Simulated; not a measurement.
## Electronic structure of SiC in real space

Input

```
crystal:
  lattice:
    - [3.076, 0.0, 0.0]
    - [-1.538, 2.663894142, 0.0]
    - [0.0, 0.0, 5.048]
  atoms:
    - { symbol: Si, position: [0.6666666667, 0.3333333333, 0.5] }
    - { symbol: Si, position: [0.3333333333, 0.6666666667, 0.0] }
    - { symbol: C, position: [0.6666666667, 0.3333333333, 0.885] }
    - { symbol: C, position: [0.3333333333, 0.6666666667, 0.385] }
hamiltonian:
  xc: pbe
  pseudopotentials: { kind: paw }
kpoints:
  mp_grid: { grid: [10, 10, 5] }
scf:
  occupations: { method: fermi_dirac, width: 0.05 }
output:
  forces: true
  stress: true
  eigenvalues: true
  write_density: true
  write_potential: true
  elf: true
  volumetric_format: npy
```

Launched as:

```sh
dft run input.yaml --threads 2 --pin off --max-ram 5120MiB --backend cpu --events-out ev --progress --plain --runs-dir out
```

Below, planes, directions and counts refer to the conventional cell (a = 3.08 Å, b = 3.08 Å, c = 5.05 Å, α = 90.00°, β = 90.00°, γ = 120.00°).

Space group P6₃mc; not relaxed (largest force 0.8 eV/Å); computed pressure about 4 GPa in this cell.

These are results of Kohn-Sham DFT of a periodic cell, PBE, built-in PAW, not measurements.

The density is the valence pseudo-density of a PAW calculation; it isn't the true density close to the nuclei.

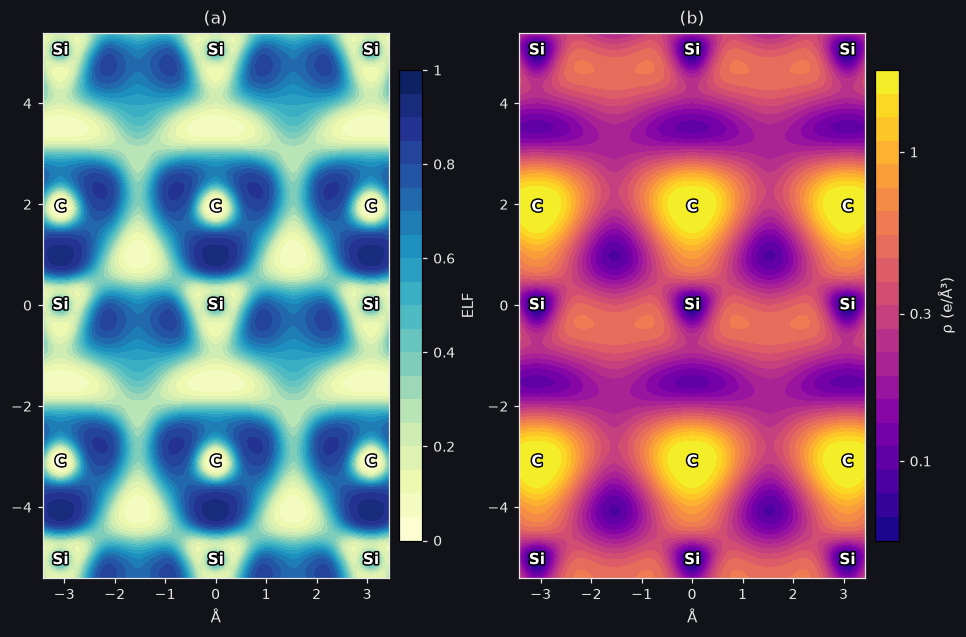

Figure 1. (a) electron localisation function; (b) valence electron density on the (100) plane of the conventional cell.

Question: Interpret the plot.

Answer: The plane passes through Si and C nuclei.
Atoms just off the plane (Si, 0.9 Å away and C, 0.9 Å away) can leave unmarked features too.
Si–C (1.94 Å): ρ is about 0.81 e/Å³ halfway; the ELF peaks at about 0.95 between the atoms (a covalent bond).
Between the atoms the lowest density in this plane is 0.09 e/Å³.

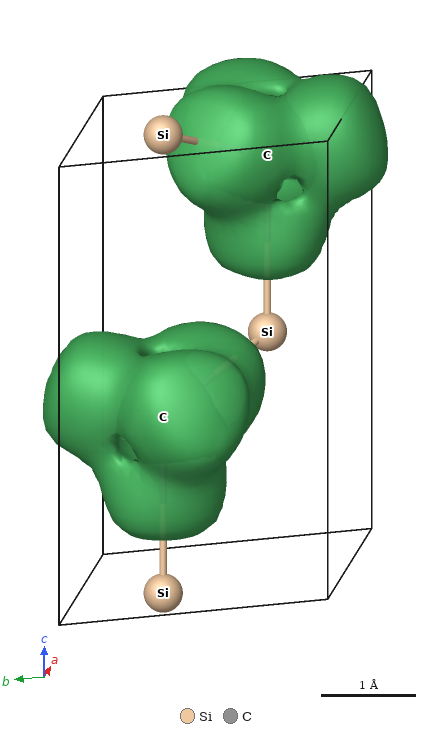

Figure 2. Isosurface of the electron localisation function at 0.7 (green), seen at an oblique angle. Only the valence region is drawn (cores and ρ < 0.01 e/Å³ removed). Sticks mark near contacts.

Question: What do the ELF domains correspond to?

Answer: At this value the surface marks out two regions on C in which the atom's valence shell and bonds are merged, counted in one cell of 4 atoms. Any copies at cell faces, edges or corners count once. Profiles from the grid: Si–C (1.87 Å): the ELF peaks at about 0.95 between the atoms (localised, covalent bonding).

Question: Metal or insulator at this level of theory?

Answer: It is gapped, with a Kohn–Sham gap of 2.5 eV on the k-point mesh, an upper bound to the gap of this method.
